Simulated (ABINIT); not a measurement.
## Run report: SrCl2, G0W0 calculation (part 1 of 3)

SrCl2 (3 atoms in the cell), computed with Kohn-Sham DFT of a periodic cell, LDA, PseudoDojo NC SR LDA v0.4.1 standard, G0W0, no spin polarisation (ABINIT 10.8.3).

The structure derives from an entry of the Crystallography Open Database.

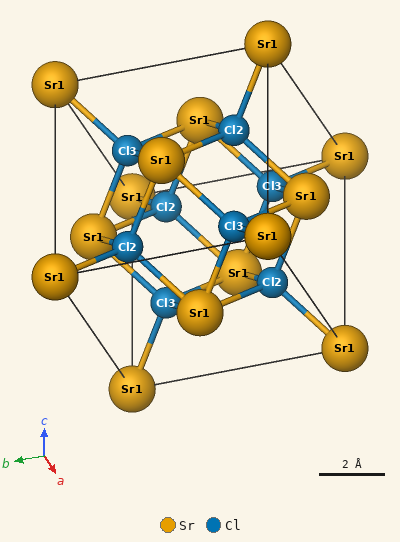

Figure 1. The structure (ball-and-stick view of the cell 4 times as large as that of the calculation, set on its symmetry axes, seen at an oblique angle; atoms are numbered from 1 in the order of the input). Near neighbours in the crystal (not all of them lie inside the picture): Sr has 8 Cl at 3.02 Å; Cl has 4 Sr at 3.02 Å.

**Input**
```
# Datasets
ndtset 4

# Pseudopotentials
pp_dirpath "./"
pseudos "Sr.upf, Cl.upf"

# Structure
acell 3*1.0
rprim
     0.0000000000     6.5920261268     6.5920261268
     6.5920261268     0.0000000000     6.5920261268
     6.5920261268     6.5920261268     0.0000000000
ntypat 2
znucl 38 17
natom 3
typat 1 2 2
xred
            0.0            0.0            0.0
            3/4            3/4            3/4
            1/4            1/4            1/4

# Plane-wave basis
ecut 707.496042 eV

# k points
kptopt 1
ngkpt 4 4 4
nshiftk 1
shiftk 0.0 0.0 0.0
istwfk *1

# Exchange and correlation
ixc 7

# Bands and occupations
occopt 1

# SCF cycle
nstep 80
diemac 6.0

# Output
iomode 3
prteig 0
prtebands 0

# Dataset 1: ground state
nband1 12
tolvrs1 1.0e-12
prtden1 1
prtwf1 0

# Dataset 2: empty bands at fixed density
iscf2 -2
getden2 1
nband2 100
nbdbuf2 8
tolwfr2 1.0e-12
nstep2 120
prtden2 0

# Dataset 3: screening
optdriver3 3
getwfk3 2
nband3 92
ecuteps3 5.0
ecutwfn3 16.0
inclvkb3 2
gwcalctyp3 2
nfreqim3 6
nfreqre3 10
freqremax3 30.0 eV

# Dataset 4: self-energy
optdriver4 4
getwfk4 2
nband4 92
ecuteps4 5.0
ecutsigx4 26.0
ecutwfn4 26.0
symsigma4 1
getscr4 3
gwcalctyp4 2
gw_qprange4 0
```

Run on 4 threads of Arm Neoverse V2, 112 GiB of memory available, shared host.

Command:
```bash
mpirun --bind-to none -np 4 abinit run.abi > log 2>&1
```

**The program's output**
```
.Version 10.8.3 of ABINIT
 DATASET    1 : space group Fm -3 m (#225); Bravais cF (face-center cubic)
================================================================================
 Values of the parameters that define the memory need for DATASET  1.
     intxc =       0    ionmov =       0      iscf =       7    lmnmax =       6
     lnmax =       6     mgfft =      45  mpssoang =       3    mqgrid =    3001
     natom =       3  nloc_mem =       1    nspden =       1   nspinor =       1
    nsppol =       1      nsym =      48    n1xccc =    2501    ntypat =       2
    occopt =       1   xclevel =       1
       mpw =        3695          nfft =       91125          nkpt =           8
================================================================================
================================================================================

 DATASET    2 : space group Fm -3 m (#225); Bravais cF (face-center cubic)
================================================================================
 Values of the parameters that define the memory need for DATASET  2.
     intxc =       0    ionmov =       0      iscf =      -2    lmnmax =       6
     lnmax =       6     mgfft =      45  mpssoang =       3    mqgrid =    3001
     natom =       3  nloc_mem =       1    nspden =       1   nspinor =       1
    nsppol =       1      nsym =      48    n1xccc =    2501    ntypat =       2
    occopt =       1   xclevel =       1
       mpw =        3695          nfft =       91125          nkpt =           8
================================================================================
================================================================================

 DATASET    3 : space group Fm -3 m (#225); Bravais cF (face-center cubic)
================================================================================
 Values of the parameters that define the memory need for DATASET  3.
     intxc =       0    ionmov =       0      iscf =       7    lmnmax =       6
     lnmax =       6     mgfft =      36  mpssoang =       3    mqgrid =    3001
     natom =       3  nloc_mem =       1    nspden =       1   nspinor =       1
    nsppol =       1      nsym =      48    n1xccc =    2501    ntypat =       2
    occopt =       1   xclevel =       1
       mpw =        1807          nfft =       46656          nkpt =           8
================================================================================
================================================================================

 DATASET    4 : space group Fm -3 m (#225); Bravais cF (face-center cubic)
================================================================================
 Values of the parameters that define the memory need for DATASET  4.
     intxc =       0    ionmov =       0      iscf =       7    lmnmax =       6
     lnmax =       6     mgfft =      45  mpssoang =       3    mqgrid =    3001
     natom =       3  nloc_mem =       1    nspden =       1   nspinor =       1
    nsppol =       1      nsym =      48    n1xccc =    2501    ntypat =       2
    occopt =       1   xclevel =       1
       mpw =        3695          nfft =       91125          nkpt =           8
================================================================================
================================================================================

--------------------------------------------------------------------------------
------------- Echo of variables that govern the present computation ------------
--------------------------------------------------------------------------------
 -outvars: echo values of preprocessed input variables --------
            acell      1.0000000000E+00  1.0000000000E+00  1.0000000000E+00 Bohr
              amu      8.76200000E+01  3.54527000E+01
           diemac      6.00000000E+00
             ecut1     2.60000000E+01 Hartree
             ecut2     2.60000000E+01 Hartree
             ecut3     1.60000000E+01 Hartree
             ecut4     2.60000000E+01 Hartree
          ecuteps1     0.00000000E+00 Hartree
          ecuteps2     0.00000000E+00 Hartree
          ecuteps3     5.00000000E+00 Hartree
          ecuteps4     5.00000000E+00 Hartree
         ecutsigx1     0.00000000E+00 Hartree
         ecutsigx2     0.00000000E+00 Hartree
         ecutsigx3     0.00000000E+00 Hartree
         ecutsigx4     2.60000000E+01 Hartree
          ecutwfn1     0.00000000E+00 Hartree
          ecutwfn2     0.00000000E+00 Hartree
          ecutwfn3     1.60000000E+01 Hartree
          ecutwfn4     2.60000000E+01 Hartree
        freqremax1     0.00000000E+00 Hartree
        freqremax2     0.00000000E+00 Hartree
        freqremax3     1.10247967E+00 Hartree
        freqremax4     0.00000000E+00 Hartree
           getden1          0
           getden2          1
           getden3          0
           getden4          0
           getscr1          0
           getscr2          0
           getscr3          0
           getscr4          3
           getwfk1          0
           getwfk2          0
           getwfk3          2
           getwfk4          2
        gwcalctyp1          0
        gwcalctyp2          0
        gwcalctyp3          2
        gwcalctyp4          2
             iscf1          7
             iscf2         -2
             iscf3          7
             iscf4          7
              ixc           7
           jdtset        1    2    3    4
         kptrlatt        4    0    0      0    4    0      0    0    4
          kptrlen      3.72901310E+01
            natom           3
            nband1         12
            nband2        100
            nband3         92
            nband4         92
           nbdbuf1          0
           nbdbuf2          8
           nbdbuf3          0
           nbdbuf4          0
           ndtset           4
          nfreqim1         -1
          nfreqim2         -1
          nfreqim3          6
          nfreqim4         -1
          nfreqre1         -1
          nfreqre2         -1
          nfreqre3         10
          nfreqre4         -1
            ngfft1         45      45      45
            ngfft2         45      45      45
            ngfft3         36      36      36
            ngfft4         45      45      45
             nkpt           8
           npweps1          0
           npweps2          0
           npweps3        331
           npweps4        331
          npwsigx1          0
          npwsigx2          0
          npwsigx3          0
          npwsigx4       3695
            nstep1         80
            nstep2        120
            nstep3         80
            nstep4         80
             nsym          48
           ntypat           2
        optdriver1          0
        optdriver2          0
        optdriver3          3
        optdriver4          4
           prtden1          1
           prtden2          0
           prtden3          1
           prtden4          1
        prtebands           0
           prteig           0
            prtwf1          0
            prtwf2          1
            prtwf3          1
            prtwf4          1
            rprim      0.0000000000E+00  6.5920261268E+00  6.5920261268E+00
                       6.5920261268E+00  0.0000000000E+00  6.5920261268E+00
                       6.5920261268E+00  6.5920261268E+00  0.0000000000E+00
          spgroup         225
           tolvrs1     1.00000000E-12
           tolvrs2     0.00000000E+00
           tolvrs3     0.00000000E+00
           tolvrs4     0.00000000E+00
           tolwfr1     0.00000000E+00
           tolwfr2     1.00000000E-12
           tolwfr3     0.00000000E+00
           tolwfr4     0.00000000E+00
            typat      1  2  2
           xangst      0.0000000000E+00  0.0000000000E+00  0.0000000000E+00
                       5.2325249964E+00  5.2325249964E+00  5.2325249964E+00
                       1.7441749988E+00  1.7441749988E+00  1.7441749988E+00
            xcart      0.0000000000E+00  0.0000000000E+00  0.0000000000E+00
                       9.8880391902E+00  9.8880391902E+00  9.8880391902E+00
                       3.2960130634E+00  3.2960130634E+00  3.2960130634E+00
             xred      0.0000000000E+00  0.0000000000E+00  0.0000000000E+00
                       7.5000000000E-01  7.5000000000E-01  7.5000000000E-01
                       2.5000000000E-01  2.5000000000E-01  2.5000000000E-01
            znucl       38.00000   17.00000

================================================================================

 chkinp: Checking input parameters for consistency, jdtset=   1.

 chkinp: Checking input parameters for consistency, jdtset=   2.

 chkinp: Checking input parameters for consistency, jdtset=   3.

 chkinp: Checking input parameters for consistency, jdtset=   4.

================================================================================
== DATASET  1 ==================================================================

--- !DatasetInfo
iteration_state: {dtset: 1, }
dimensions: {natom: 3, nkpt: 8, mband: 12, nsppol: 1, nspinor: 1, nspden: 1, mpw: 3695, }
cutoff_energies: {ecut:  26.0, pawecutdg:  -1.0, }
electrons: {nelect:   2.40000000E+01, charge:   0.00000000E+00, occopt:   1.00000000E+00, tsmear:   1.00000000E-02, }
meta: {optdriver: 0, ionmov: 0, optcell: 0, iscf: 7, paral_kgb: 0, }
...

 Exchange-correlation functional for the present dataset will be:
  LDA: Perdew-Wang 92 LSD fit to Ceperley-Alder data - ixc=7
  J.P.Perdew and Y.Wang, PRB 45, 13244 (1992)

 Real(R)+Recip(G) space primitive vectors, cartesian coordinates (Bohr,Bohr^-1):
 R(1)=  0.0000000  6.5920261  6.5920261  G(1)= -0.0758492  0.0758492  0.0758492
 R(2)=  6.5920261  0.0000000  6.5920261  G(2)=  0.0758492 -0.0758492  0.0758492
 R(3)=  6.5920261  6.5920261  0.0000000  G(3)=  0.0758492  0.0758492 -0.0758492
 Unit cell volume ucvol=  5.7291047E+02 bohr^3
 Angles (23,13,12)=  6.00000000E+01  6.00000000E+01  6.00000000E+01 degrees

 getcut: wavevector=  0.0000  0.0000  0.0000  ngfft=  45  45  45
         ecut(hartree)=     26.000   => boxcut(ratio)=   2.05621

--- Pseudopotential description ------------------------------------------------
- pspini: atom type   1  psp file is ./Sr.upf
  38.00000  10.00000  180309                  znucl, zion, pspdat
12 -1012 2 -1 1812                            pspcod,pspxc,lmax,lloc,mmax
     nproj     2     2     2

- pspini: atom type   2  psp file is ./Cl.upf
  17.00000   7.00000  180309                  znucl, zion, pspdat
12 -1012 2 -1 1016                            pspcod,pspxc,lmax,lloc,mmax
     nproj     2     2     2

   7.19779866E+02                                ecore*ucvol(ha*bohr**3)
--------------------------------------------------------------------------------

================================================================================

--- !BeginCycle
iteration_state: {dtset: 1, }
solver: {iscf: 7, nstep: 80, nline: 4, wfoptalg: 0, }
tolerances: {tolvrs: 1.00E-12, }
...
```
